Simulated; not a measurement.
Single-point calculation of EuTi9O20 (part 1 of 4)

- system: EuTi9O20 (defect cell, 30 atoms in the cell)
- method: DFT PBE+U, scalar-relativistic, plane waves, PAW, Ueff = 6 eV on Eu f, spin-polarised

The structure derives from a Materials Project entry. It belongs to a series of runs on one base structure; here: search for the state of the open shells. Figures and captions count atoms from 1; the log counts them from 0 in places.

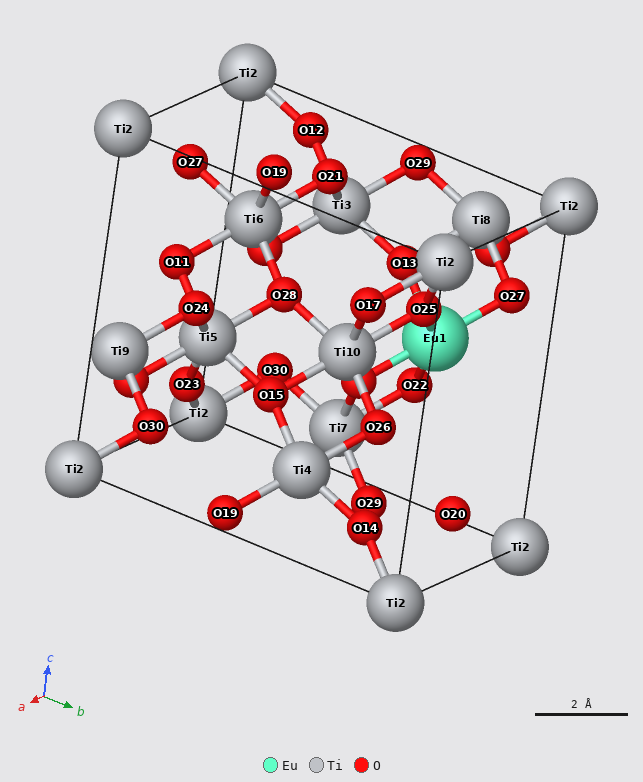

**Figure 1.** The structure as given in the input (ball-and-stick view of the cell of the calculation, seen slightly off an axis; atoms are numbered from 1 in the order of the input). An atom can appear more than once, as a periodic image. Near neighbours in the periodic cell (some may lie outside the picture): Eu has 6 O at 1.95 to 2.00 Å; Ti has 6 O at 1.95 to 2.00 Å; O has 1 Eu at 1.95 to 2.00 Å and 2 Ti at 1.95 to 2.00 Å; O has 3 Ti at 1.95 to 2.00 Å.

### The input
```yaml
crystal:
  lattice:
    - [-1.8996000593, -5.6988001778, 4.8488720583]
    - [-5.6988001778, 1.8996000593, -4.8488720583]
    - [5.6988001778, -1.8996000593, -4.8488720583]
  atoms:
    - { symbol: Eu, position: [0.4, 0.8, 0.6], spin: 6.0 }
    - { symbol: Ti, position: [0.0, 0.0, 0.0] }
    - { symbol: Ti, position: [0.2, 0.4, 0.8] }
    - { symbol: Ti, position: [0.8, 0.6, 0.2] }
    - { symbol: Ti, position: [0.6, 0.2, 0.4] }
    - { symbol: Ti, position: [0.5, 0.25, 0.75] }
    - { symbol: Ti, position: [0.1, 0.45, 0.15] }
    - { symbol: Ti, position: [0.3, 0.85, 0.95] }
    - { symbol: Ti, position: [0.9, 0.05, 0.35] }
    - { symbol: Ti, position: [0.7, 0.65, 0.55] }
    - { symbol: O, position: [0.5, 0.043518464, 0.543518464] }
    - { symbol: O, position: [0.1, 0.243518464, 0.943518464] }
    - { symbol: O, position: [0.3, 0.643518464, 0.743518464] }
    - { symbol: O, position: [0.9, 0.843518464, 0.143518464] }
    - { symbol: O, position: [0.7, 0.443518464, 0.343518464] }
    - { symbol: O, position: [0.4, 0.593518464, 0.393518464] }
    - { symbol: O, position: [1.0, 0.793518464, 0.793518464] }
    - { symbol: O, position: [0.2, 0.193518464, 0.593518464] }
    - { symbol: O, position: [0.8, 0.393518464, 0.993518464] }
    - { symbol: O, position: [0.6, 0.993518464, 0.193518464] }
    - { symbol: O, position: [0.5, 0.456481536, 0.956481536] }
    - { symbol: O, position: [0.1, 0.656481536, 0.356481536] }
    - { symbol: O, position: [0.3, 0.056481536, 0.156481536] }
    - { symbol: O, position: [0.9, 0.256481536, 0.556481536] }
    - { symbol: O, position: [0.7, 0.856481536, 0.756481536] }
    - { symbol: O, position: [0.8, 0.806481536, 0.406481536] }
    - { symbol: O, position: [0.4, 0.006481536, 0.806481536] }
    - { symbol: O, position: [0.6, 0.406481536, 0.606481536] }
    - { symbol: O, position: [0.2, 0.606481536, 0.006481536] }
    - { symbol: O, position: [0.0, 0.206481536, 0.206481536] }
  host:
    lattice:
      - [-1.8996000593, 1.8996000593, 4.8488720583]
      - [1.8996000593, -1.8996000593, 4.8488720583]
      - [1.8996000593, 1.8996000593, -4.8488720583]
    atoms:
      - { symbol: Ti, position: [0.0, 0.0, 0.0] }
      - { symbol: Ti, position: [0.75, 0.25, 0.5] }
      - { symbol: O, position: [0.956481536, 0.456481536, 0.5] }
      - { symbol: O, position: [0.206481536, 0.206481536, 0.0] }
      - { symbol: O, position: [0.543518464, 0.043518464, 0.5] }
      - { symbol: O, position: [0.793518464, 0.793518464, 0.0] }
basis:
  ecutwfc: 420
  xc_grid: 2
kpoints:
  mp_grid: { grid: [1, 1, 1], shift: [0.0, 0.0, 0.0] }
hamiltonian:
  xc: pbe
  hubbard: { sites: [{ species: Eu, l: f, u_eff: 6.0 }] }
scf:
  occupations: { method: gaussian, width: 0.02 }
output:
  forces: true
  stress: false
  eigenvalues: true
  populations: true
  hubbard: { sites: [{ species: Eu, l: f }] }
magnetization:
  spin_polarized: true
```

Run on 8 threads of Arm Neoverse V1, 24 GiB of memory available, shared host.

Run as:
```bash
dft run input.yaml --threads 8 --pin off --max-ram 16384MiB --backend cpu --events-out ev --progress --plain --runs-dir out
```

### Output
```
Warning: where an SCF of this run starts from atoms to list the orders of its open shells, Eu (site 0, from 0) starts with 6.32 μB on its 4f shell, in the place of the 6.00 μB that the deck gives it: an open f shell starts with all that it can hold by Hund's first rule. To start from spheres of the given moment, type scf.initial_density.shell_occupations: []
Eu: projections on atomic orbitals take those of the free atom [Kr 4d10] 4f7 5s2 5p6 5d0 6s2, of charge +0.00 (hamiltonian.pseudopotentials.projection_atoms); the dataset's partial waves leave at most 1.0e-3 of an orbital's norm unspanned inside its sphere
Ti: projections on atomic orbitals take those of the free atom [Ne] 3s2 3p6 3d2 4s2, of charge +0.00 (hamiltonian.pseudopotentials.projection_atoms); the dataset's partial waves leave at most 4.1e-7 of an orbital's norm unspanned inside its sphere
O: projections on atomic orbitals take those of the free atom [He] 2s2 2p4, of charge +0.00 (hamiltonian.pseudopotentials.projection_atoms); the dataset's partial waves leave at most 1.9e-8 of an orbital's norm unspanned inside its sphere
Engine: dft, aarch64-unknown-linux-gnu
Pseudopotentials: kind: paw
Pseudopotential: Eu, paw, valence charge 17, recommended cutoff 420 eV (normal), Eu.paw
Pseudopotential: Ti, paw, valence charge 12, recommended cutoff 420 eV (normal), Ti.paw
Pseudopotential: O, paw, valence charge 6, recommended cutoff 420 eV (normal), O.paw
Functional definition: PBE
  parameter kappa = 0.804
  parameter beta = 0.06672455060314922
  exchange = pbe_x(kappa = kappa, mu = beta*pi^2/3)
  correlation = pbe_c(beta = beta)
Crystal: 30 atoms, lattice volume = 349.941 Å³
Basis set: ecut = 420 eV, 6805 PW (Γ), exchange–correlation on 108×108×108 points (8 copies of the dense FFT grid, shifted against one another)
Bands: 156, of which v1, the nominal top of the filled ones, is band 123 counted from 1 (122 counted from 0)
Symmetry: 4 space group operations
Space group: I-4 (ITA 82), of the structure as read, at distance tolerance 7.0e-5 Å
Magnetic group: BNS 82.39 (UNI 699), of the structure as read, at distance tolerance 7.0e-5 Å
k-points: 1
Non-local potential: Eu, projectors of the file, l = 0: 3, l = 1: 2, l = 2: 2, l = 3: 3
Non-local potential: Ti, projectors of the file, l = 0: 3, l = 1: 2, l = 2: 3, l = 3: 1
Non-local potential: O, projectors of the file, l = 0: 2, l = 1: 2, l = 2: 1
PAW form: soft (Blöchl's): semilocal exchange-correlation on the pseudo side does not see the compensation charge
PAW one-centre angular grid: Eu, 590 points (default); XC on 64 Gauss nodes
PAW one-centre angular grid: Ti, 590 points (default); XC on 64 Gauss nodes
PAW one-centre angular grid: O, 110 points (default); XC on 64 Gauss nodes
Initial density: superposition of atomic densities (chi_scale 0.1, normalization cell, long waves kept (reshape's long-wave potential 0.26 eV rms))
Starting moments: Σ|m| = 6 μB on 1 of 30 sites
Initial wavefunctions: pseudopotential atomic-orbital guess
Functional: x = pbe(κ = 0.804, μ = 0.2195149727645171), c = pbe(β = 0.06672455060314922)
```

Time and hardware: the PBE+U single point behind this (30 atoms in its input) took 80 s of wall time on 8 threads of Arm Neoverse V1. The machine was shared, so the time is rough. The program was a development build.
